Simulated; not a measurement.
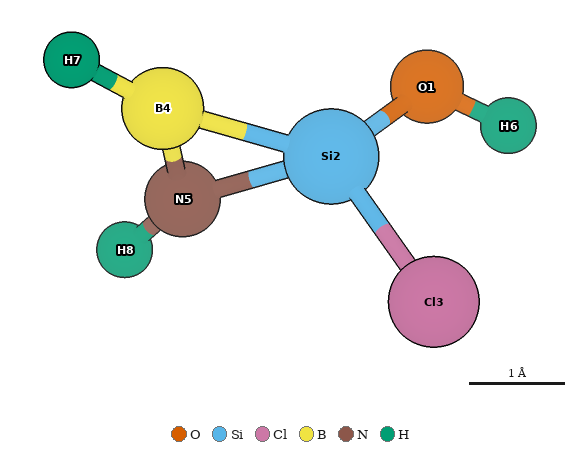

**Figure 1.** The input geometry (ball-and-stick view, seen at a tilt; atoms are numbered from 1 in the order of the input).

## Molecular dynamics of BSiNH₃ClO (part 1 of 2)

System: BSiNH₃ClO.
Method: RKS revPBE-d4/def2-SVP.

The geometry comes from this level: PBE0-D4/def2-TZVP. Figures and captions count atoms from 1; the log counts them from 0 in places.

**Input**
```yaml
crystal:
  periodic: [false, false, false]
  atoms:
    - {symbol: O, position_ang: [0.082251, 0.488275, 1.847675]}
    - {symbol: Si, position_ang: [0.128514, 0.517393, 0.216839]}
    - {symbol: Cl, position_ang: [-0.760996, 2.285597, -0.351247]}
    - {symbol: B, position_ang: [0.932800, -0.755854, -0.935742]}
    - {symbol: N, position_ang: [-0.429018, -0.876953, -0.629094]}
    - {symbol: H, position_ang: [-0.403639, 1.193634, 2.279797]}
    - {symbol: H, position_ang: [1.698478, -1.378888, -1.595804]}
    - {symbol: H, position_ang: [-1.156291, -1.530404, -0.888222]}
basis:
  gaussian: {orbitals: def2-SVP}
hamiltonian: {xc: {name: revPBE}, dispersion: d4}
md: {timestep: 1 fs, n_steps: 30, ensemble: nvt_nose_hoover, temperature: 1500, initial_velocities: maxwell_boltzmann, seed: 7}
```

Hardware: 2 threads of AMD EPYC, 15 GiB of memory available, shared host.

Launch command:
```bash
dft run in.yaml --threads 2 --pin off --events-out ev --progress --plain --max-ram 4352MiB
```

**What the program printed**
```
Functional definition: revPBE
  name "revPBE"
  cite "Zhang & Yang, Phys. Rev. Lett. 80, 890 (1998) doi:10.1103/PhysRevLett.80.890"
  cite "Perdew, Burke & Ernzerhof, Phys. Rev. Lett. 77, 3865 (1996) doi:10.1103/PhysRevLett.77.3865"
  parameter kappa = 1.245
  parameter beta = 0.06672455060314922
  exchange = pbe_x(kappa = kappa, mu = beta*pi^2/3)
  correlation = pbe_c(beta = beta)
1034 factors; their error is unknown
mean field evaluation 1: about -24638.2984 eV, gradient 7.6e1 eV
mean field evaluation 2: about -24595.8485 eV, gradient 1.5e2 eV
mean field evaluation 4: about -24649.6640 eV, gradient 1.1e1 eV
mean field evaluation 8: about -24650.0144 eV, gradient 4.2e-2 eV
mean field evaluation 16: about -24649.9488 eV, gradient 3.1e-5 eV
mean field -24649.94875550 eV, -905.8689084291 hartree, gradient 3.1e-5 eV, S^2 0.000000; 0 other end points of the search recorded, 0 dependent functions left out
the calculation of the forces begins
reference -24649.94879734 eV, -905.8689099668 hartree; 27, 27 occupied and 66, 66 virtual orbitals, 1034 factors
md step     0: t =     0.00 fs  T =  1500.0 K  F+E_penalty+E_count = -24650.52658361 eV  E_kin = 1.163340 eV  conserved = -24649.36324362 eV  (28 SCF iters)
these checks for a lower state are left out or cut short: starts, cluster_reference, orbital_swaps, neighbouring_geometries, increment
1034 factors; their error is unknown
mean field -24649.84169059 eV, -905.8649738664 hartree, gradient 2.3e-5 eV, S^2 0.000000; 0 other end points of the search recorded, 0 dependent functions left out
the calculation of the forces begins
reference -24649.84173244 eV, -905.8649754042 hartree; 27, 27 occupied and 66, 66 virtual orbitals, 1034 factors
md step     1: t =     1.00 fs  T =  1368.4 K  F+E_penalty+E_count = -24650.42071261 eV  E_kin = 1.061266 eV  conserved = -24649.35944859 eV  (29 SCF iters, 7 dispersion substeps)
[... from here on the SCF iterations and repeated set-up lines of each step are left out, up to the last step ...]
md step     2: t =     2.00 fs  T =  1183.0 K  F+E_penalty+E_count = -24650.26605884 eV  E_kin = 0.917507 eV  conserved = -24649.34857358 eV  (30 SCF iters, 7 dispersion substeps)
md step     3: t =     3.00 fs  T =  1123.2 K  F+E_penalty+E_count = -24650.21998984 eV  E_kin = 0.871136 eV  conserved = -24649.34892982 eV  (29 SCF iters, 7 dispersion substeps)
md step     4: t =     4.00 fs  T =  1190.6 K  F+E_penalty+E_count = -24650.28251176 eV  E_kin = 0.923418 eV  conserved = -24649.35926822 eV  (31 SCF iters, 7 dispersion substeps)
md step     5: t =     5.00 fs  T =  1220.9 K  F+E_penalty+E_count = -24650.30847841 eV  E_kin = 0.946858 eV  conserved = -24649.36193650 eV  (31 SCF iters, 7 dispersion substeps)
md step     6: t =     6.00 fs  T =  1139.5 K  F+E_penalty+E_count = -24650.24111246 eV  E_kin = 0.883755 eV  conserved = -24649.35784647 eV  (30 SCF iters, 7 dispersion substeps)
md step     7: t =     7.00 fs  T =   999.1 K  F+E_penalty+E_count = -24650.12790076 eV  E_kin = 0.774837 eV  conserved = -24649.35375052 eV  (31 SCF iters, 7 dispersion substeps)
md step     8: t =     8.00 fs  T =   870.7 K  F+E_penalty+E_count = -24650.02669127 eV  E_kin = 0.675257 eV  conserved = -24649.35234227 eV  (31 SCF iters, 7 dispersion substeps)
md step     9: t =     9.00 fs  T =   785.1 K  F+E_penalty+E_count = -24649.95918646 eV  E_kin = 0.608871 eV  conserved = -24649.35147289 eV  (31 SCF iters, 7 dispersion substeps)
md step    10: t =    10.00 fs  T =   760.5 K  F+E_penalty+E_count = -24649.93822784 eV  E_kin = 0.589793 eV  conserved = -24649.34988192 eV  (31 SCF iters, 7 dispersion substeps)
md step    11: t =    11.00 fs  T =   818.5 K  F+E_penalty+E_count = -24649.98477761 eV  E_kin = 0.634769 eV  conserved = -24649.35181247 eV  (31 SCF iters, 7 dispersion substeps)
md step    12: t =    12.00 fs  T =   922.1 K  F+E_penalty+E_count = -24650.07053751 eV  E_kin = 0.715167 eV  conserved = -24649.35762915 eV  (30 SCF iters, 7 dispersion substeps)
md step    13: t =    13.00 fs  T =   968.4 K  F+E_penalty+E_count = -24650.11068809 eV  E_kin = 0.751035 eV  conserved = -24649.36246355 eV  (31 SCF iters, 7 dispersion substeps)
md step    14: t =    14.00 fs  T =   882.1 K  F+E_penalty+E_count = -24650.04113314 eV  E_kin = 0.684151 eV  conserved = -24649.36038445 eV  (31 SCF iters, 7 dispersion substeps)
md step    15: t =    15.00 fs  T =   728.3 K  F+E_penalty+E_count = -24649.91008646 eV  E_kin = 0.564836 eV  conserved = -24649.34921962 eV  (31 SCF iters, 7 dispersion substeps)
md step    16: t =    16.00 fs  T =   699.7 K  F+E_penalty+E_count = -24649.88298157 eV  E_kin = 0.542643 eV  conserved = -24649.34486817 eV  (31 SCF iters, 7 dispersion substeps)
md step    17: t =    17.00 fs  T =   859.0 K  F+E_penalty+E_count = -24650.01729180 eV  E_kin = 0.666168 eV  conserved = -24649.35633098 eV  (31 SCF iters, 7 dispersion substeps)
md step    18: t =    18.00 fs  T =  1024.4 K  F+E_penalty+E_count = -24650.15261910 eV  E_kin = 0.794494 eV  conserved = -24649.36421343 eV  (29 SCF iters, 7 dispersion substeps)
md step    19: t =    19.00 fs  T =  1042.5 K  F+E_penalty+E_count = -24650.16177655 eV  E_kin = 0.808526 eV  conserved = -24649.36035995 eV  (31 SCF iters, 7 dispersion substeps)
md step    20: t =    20.00 fs  T =   952.3 K  F+E_penalty+E_count = -24650.08415481 eV  E_kin = 0.738555 eV  conserved = -24649.35374422 eV  (31 SCF iters, 7 dispersion substeps)
md step    21: t =    21.00 fs  T =   862.2 K  F+E_penalty+E_count = -24650.01147783 eV  E_kin = 0.668698 eV  conserved = -24649.35191877 eV  (30 SCF iters, 7 dispersion substeps)
md step    22: t =    22.00 fs  T =   815.0 K  F+E_penalty+E_count = -24649.97478090 eV  E_kin = 0.632116 eV  conserved = -24649.35277982 eV  (30 SCF iters, 7 dispersion substeps)
md step    23: t =    23.00 fs  T =   801.8 K  F+E_penalty+E_count = -24649.96348837 eV  E_kin = 0.621865 eV  conserved = -24649.35273833 eV  (30 SCF iters, 7 dispersion substeps)
md step    24: t =    24.00 fs  T =   823.4 K  F+E_penalty+E_count = -24649.97899613 eV  E_kin = 0.638583 eV  conserved = -24649.35259458 eV  (31 SCF iters, 7 dispersion substeps)
md step    25: t =    25.00 fs  T =   878.9 K  F+E_penalty+E_count = -24650.02359575 eV  E_kin = 0.681632 eV  conserved = -24649.35532445 eV  (31 SCF iters, 7 dispersion substeps)
md step    26: t =    26.00 fs  T =   913.4 K  F+E_penalty+E_count = -24650.05525963 eV  E_kin = 0.708433 eV  conserved = -24649.36149069 eV  (30 SCF iters, 7 dispersion substeps)
md step    27: t =    27.00 fs  T =   829.0 K  F+E_penalty+E_count = -24649.99047644 eV  E_kin = 0.642902 eV  conserved = -24649.36356106 eV  (31 SCF iters, 7 dispersion substeps)
md step    28: t =    28.00 fs  T =   622.7 K  F+E_penalty+E_count = -24649.81862982 eV  E_kin = 0.482916 eV  conserved = -24649.35285534 eV  (31 SCF iters, 7 dispersion substeps)
md step    29: t =    29.00 fs  T =   482.2 K  F+E_penalty+E_count = -24649.69969985 eV  E_kin = 0.374004 eV  conserved = -24649.34376827 eV  (31 SCF iters, 7 dispersion substeps)
these checks for a lower state are left out or cut short: starts, cluster_reference, orbital_swaps, neighbouring_geometries, increment
1034 factors; their error is unknown
mean field -24649.19480235 eV, -905.8412011621 hartree, gradient 2.7e-5 eV, S^2 0.000000; 0 other end points of the search recorded, 0 dependent functions left out
the calculation of the forces begins
reference -24649.19484508 eV, -905.8412027325 hartree; 27, 27 occupied and 66, 66 virtual orbitals, 1034 factors
1034 factors; their error is unknown
mean field evaluation 256: about -24649.2580 eV, gradient 6.1e-2 eV
mean field -24649.19480235 eV, -905.8412011621 hartree, gradient 2.6e-5 eV, S^2 0.000000; 1 other end points of the search recorded, 0 dependent functions left out
the calculation of the forces begins
reference -24649.19484508 eV, -905.8412027325 hartree; 27, 27 occupied and 66, 66 virtual orbitals, 1034 factors
md step    30: t =    30.00 fs  T =   544.1 K  F+E_penalty+E_count = -24649.75600610 eV  E_kin = 0.422018 eV  conserved = -24649.35298300 eV  (29 SCF iters, 7 dispersion substeps)
```

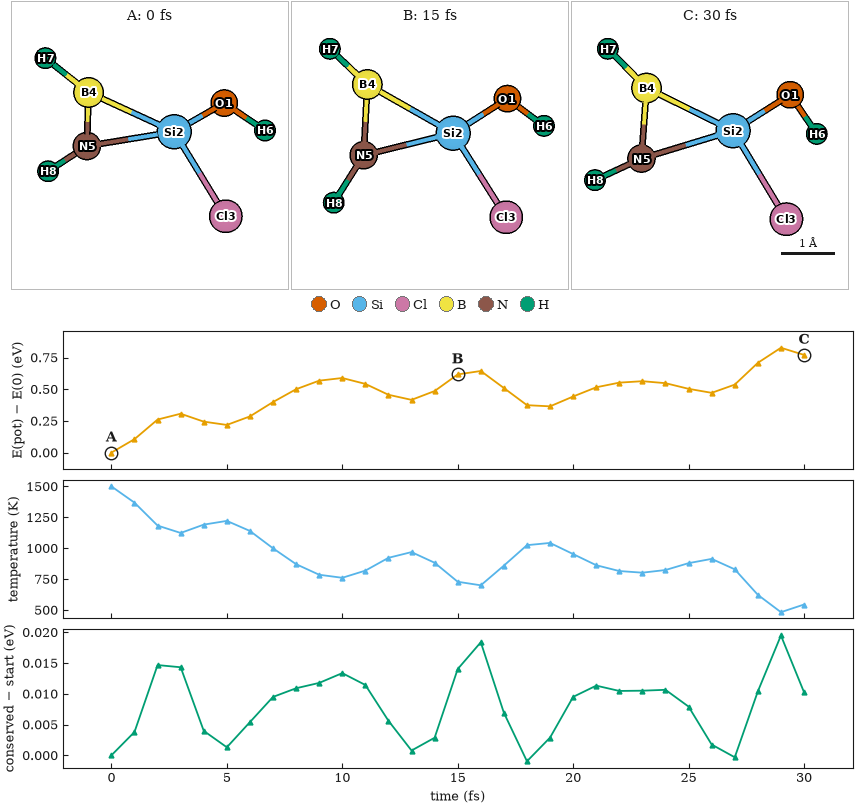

**Figure 2.** Frames of the molecular dynamics (ball-and-stick, seen at a tilt) above the curves, on which the letters mark them. The trajectory kept here has 31 frames over 30 fs. The temperature starts at 1500 K, ranges from 482 to 1500 K and averages 805 K over the second half. The potential energy ends 0.771 eV above its first value. The conserved quantity stays within 0.02 eV. After an unweighted best fit of the last frame on the first, the root-mean-square displacement is 0.33 Å.

```
Total energy: -24649.75604883 eV, -905.8618265896 hartree
Atom 0 at     0.303605     0.597872     1.973366 Å, force    -1.758373     0.239583    -0.767105 eV/Å
Atom 1 at     0.133005     0.473493     0.264871 Å, force     0.245227     0.902303     0.197978 eV/Å
Atom 2 at    -0.840196     2.273689    -0.360800 Å, force     0.400147    -0.457000     0.373139 eV/Å
Atom 3 at     0.869165    -0.967149    -0.702334 Å, force     0.274189     1.956477     0.488665 eV/Å
Atom 4 at    -0.440158    -0.702019    -1.018053 Å, force    -0.727638     0.312048     1.493273 eV/Å
Atom 5 at    -0.501953     1.069108     2.333349 Å, force     0.827958    -0.320725    -0.032471 eV/Å
Atom 6 at     1.612135    -1.668740    -1.127024 Å, force     2.107191    -2.086754    -0.914744 eV/Å
Atom 7 at    -0.987485    -1.378480    -1.506022 Å, force    -1.368702    -0.545932    -0.838734 eV/Å
Dipole moment:    -0.352916    -0.253493     0.038893 e Å
```

**Trajectory as extended XYZ (Å, eV, eV/Å), 31 frames, from step=0 to step=30**
```
8
Properties=species:S:1:pos:R:3:forces:R:3 step=0 time_fs=0.0 energy=-24650.52658 temperature=1500.0
O     0.0823    0.4883    1.8477    0.3179  -0.5796   1.0429
Si    0.1285    0.5174    0.2168    0.6078   0.5116  -0.4788
Cl   -0.7610    2.2856   -0.3512   -0.3206   0.5879  -0.2311
B     0.9328   -0.7559   -0.9357    0.3928   0.1325   0.0103
N    -0.4290   -0.8770   -0.6291   -0.4784  -0.3986  -0.1621
H    -0.4036    1.1936    2.2798   -0.3526   0.4953   0.3121
H     1.6985   -1.3789   -1.5958    0.3357  -0.2755  -0.2984
H    -1.1563   -1.5304   -0.8882   -0.5027  -0.4736  -0.1950
8
Properties=species:S:1:pos:R:3:forces:R:3 step=1 time_fs=1.0 energy=-24650.42071 temperature=1368.4
O     0.0916    0.4934    1.8438   -0.0028  -0.1621   1.5867
Si    0.1238    0.5156    0.2194    0.8285   0.4139  -0.7462
Cl   -0.7630    2.2834   -0.3507   -0.3260   0.6068  -0.2580
B     0.9428   -0.7690   -0.9307   -1.1004   1.2615   1.2854
N    -0.4291   -0.8704   -0.6369   -0.4717  -0.3296  -0.2958
H    -0.4007    1.1932    2.3029   -0.0562   0.0409  -0.0111
H     1.6822   -1.3560   -1.5392    1.5638  -1.2825  -1.3796
H    -1.1940   -1.4587   -0.9422   -0.4353  -0.5488  -0.1816
8
Properties=species:S:1:pos:R:3:forces:R:3 step=2 time_fs=2.0 energy=-24650.26606 temperature=1183.0
O     0.1009    0.4983    1.8409   -0.3075   0.2311   2.1008
Si    0.1193    0.5139    0.2217    1.0091   0.3479  -0.9349
Cl   -0.7652    2.2815   -0.3502   -0.3269   0.6197  -0.2822
B     0.9518   -0.7810   -0.9245   -2.3189   2.1203   2.2249
N    -0.4294   -0.8640   -0.6449   -0.9033  -0.5573  -0.6162
H    -0.3983    1.1931    2.3258    0.2314  -0.3828  -0.3470
H     1.6808   -1.3454   -1.4958    2.5417  -2.0492  -2.1695
H    -1.2358   -1.3923   -0.9980    0.0744  -0.3297   0.0241
8
Properties=species:S:1:pos:R:3:forces:R:3 step=3 time_fs=3.0 energy=-24650.21999 temperature=1123.2
O     0.1100    0.5035    1.8392   -0.4633   0.4145   2.4133
Si    0.1152    0.5124    0.2237    1.1393   0.3193  -1.0230
Cl   -0.7674    2.2796   -0.3498   -0.3229   0.6242  -0.3018
B     0.9588   -0.7911   -0.9164   -2.4150   2.1171   2.2385
N    -0.4304   -0.8580   -0.6534   -1.5320  -0.8026  -1.0220
H    -0.3937    1.1894    2.3455    0.3725  -0.5875  -0.5446
H     1.7038   -1.3544   -1.4732    2.4726  -1.9909  -2.0987
H    -1.2770   -1.3290   -1.0535    0.7488  -0.0942   0.3383
8
Properties=species:S:1:pos:R:3:forces:R:3 step=4 time_fs=4.0 energy=-24650.28251 temperature=1190.6
O     0.1188    0.5088    1.8390   -0.4211   0.3282   2.4361
Si    0.1115    0.5109    0.2253    1.2243   0.3114  -1.0151
Cl   -0.7697    2.2780   -0.3495   -0.3142   0.6201  -0.3156
B     0.9636   -0.7993   -0.9062   -1.4120   1.3221   1.4505
N    -0.4324   -0.8525   -0.6625   -2.0465  -0.8903  -1.3697
H    -0.3855    1.1800    2.3599    0.3140  -0.5133  -0.5289
H     1.7504   -1.3825   -1.4707    1.3678  -1.1697  -1.2814
H    -1.3109   -1.2666   -1.1058    1.2878  -0.0085   0.6242
8
Properties=species:S:1:pos:R:3:forces:R:3 step=5 time_fs=5.0 energy=-24650.30848 temperature=1220.9
O     0.1274    0.5144    1.8402   -0.1908  -0.0022   2.1626
Si    0.1082    0.5096    0.2266    1.2796   0.2983  -0.9364
Cl   -0.7721    2.2765   -0.3493   -0.3019   0.6088  -0.3240
B     0.9671   -0.8063   -0.8948   -0.1672   0.3673   0.5155
N    -0.4359   -0.8477   -0.6726   -2.2481  -0.7982  -1.5712
H    -0.3744    1.1658    2.3692    0.0636  -0.1887  -0.2944
H     1.8102   -1.4217   -1.4805    0.0222  -0.1985  -0.3420
H    -1.3326   -1.2043   -1.1521    1.5426  -0.0867   0.7898
8
Properties=species:S:1:pos:R:3:forces:R:3 step=6 time_fs=6.0 energy=-24650.24111 temperature=1139.5
O     0.1359    0.5200    1.8428    0.1503  -0.4603   1.6863
Si    0.1054    0.5084    0.2276    1.3170   0.2619  -0.8160
Cl   -0.7745    2.2752   -0.3491   -0.2873   0.5934  -0.3280
B     0.9705   -0.8130   -0.8828    0.7034  -0.3319  -0.1669
N    -0.4409   -0.8434   -0.6837   -2.0463  -0.5683  -1.5807
H    -0.3626    1.1497    2.3758   -0.3002   0.2657   0.0768
H     1.8702   -1.4629   -1.4935   -1.0028   0.5229   0.3432
H    -1.3395   -1.1428   -1.1909    1.4658  -0.2832   0.7854
8
Properties=species:S:1:pos:R:3:forces:R:3 step=7 time_fs=7.0 energy=-24650.12790 temperature=999.1
O     0.1444    0.5253    1.8464    0.4337  -0.8228   1.2225
Si    0.1030    0.5073    0.2283    1.3380   0.1970  -0.6791
Cl   -0.7771    2.2741   -0.3491   -0.2711   0.5766  -0.3292
B     0.9745   -0.8200   -0.8711    1.0749  -0.7097  -0.5468
N    -0.4473   -0.8396   -0.6960   -1.4079  -0.2507  -1.3597
H    -0.3537    1.1362    2.3831   -0.6050   0.6223   0.3887
H     1.9205   -1.4991   -1.5032   -1.6020   0.9346   0.7308
H    -1.3323   -1.0841   -1.2222    1.0394  -0.5473   0.5728
8
Properties=species:S:1:pos:R:3:forces:R:3 step=8 time_fs=8.0 energy=-24650.02669 temperature=870.7
O     0.1533    0.5301    1.8507    0.4708  -0.8668   1.0118
Si    0.1010    0.5062    0.2287    1.3380   0.1061  -0.5427
Cl   -0.7797    2.2731   -0.3491   -0.2535   0.5607  -0.3288
B     0.9795   -0.8276   -0.8598    1.0427  -0.8367  -0.7011
N    -0.4546   -0.8358   -0.7092   -0.3732   0.0976  -0.8923
H    -0.3505    1.1286    2.3941   -0.6582   0.6561   0.4201
H     1.9556   -1.5263   -1.5060   -1.8596   1.1063   0.8938
H    -1.3152   -1.0305   -1.2479    0.2929  -0.8234   0.1391
```

Timing: the run behind this (8 atoms in its input) took 18 s (wall time) on 2 threads of AMD EPYC 9R45. The machine was shared with other jobs. The program was a development build.
